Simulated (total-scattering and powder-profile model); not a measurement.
# Reading crystallite size from peak widths: Ba₃AlSb₃

Ba₃AlSb₃, orthorhombic, space group Cmce (No. 64), a = 21.377 Å, b = 7.271 Å and c = 14.246 Å (computed by DFT). The lines were simulated for Cu Kα₁ radiation with everything equal but the crystallites: large ones, ones of 12 nm and 8 nm, and ones with a microstrain of 0.4 %. The left panel shows the shape that the simulation gives one line, without its neighbours; the right one shows the widths of all lines.

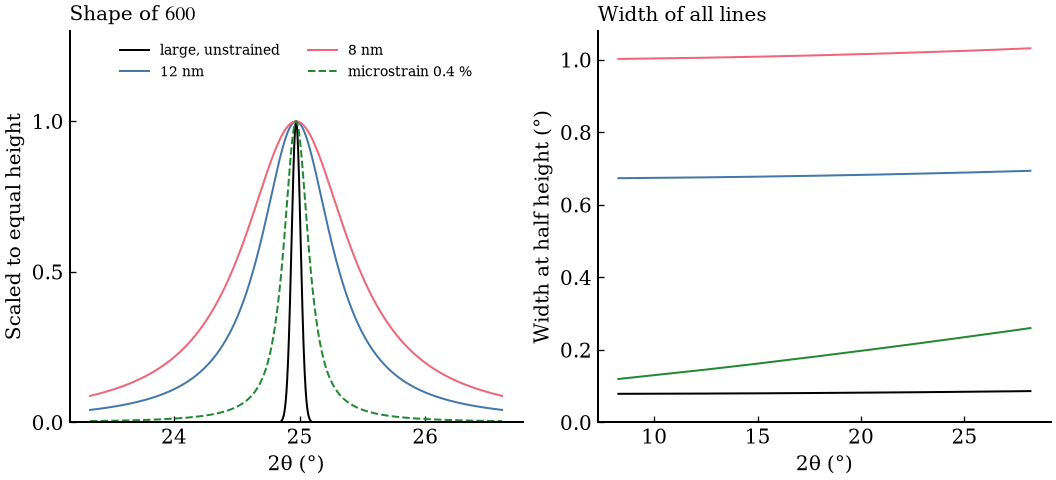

(600) at 25.0° is 0.085° wide for large, unstrained crystallites, which is the instrument's share, and 1.025° for crystallites of 8 nm. Scherrer's formula D = 0.9λ/(β cos θ), with the difference of 0.940° as β, gives 8.7 nm against the 8 nm put in; the two widths don't simply add, since the instrument's part is Gaussian and that of the size Lorentzian. Microstrain, a spread of the lattice constants, broadens lines by 4ε tan θ and so acts most at high angles (0.120° to 0.260° wide over this range at 0.4 %), while the size broadens them by 1/cos θ, nearly evenly at low angles. That difference tells the two apart. The run says nothing on whether this crystal structure is the stable one.
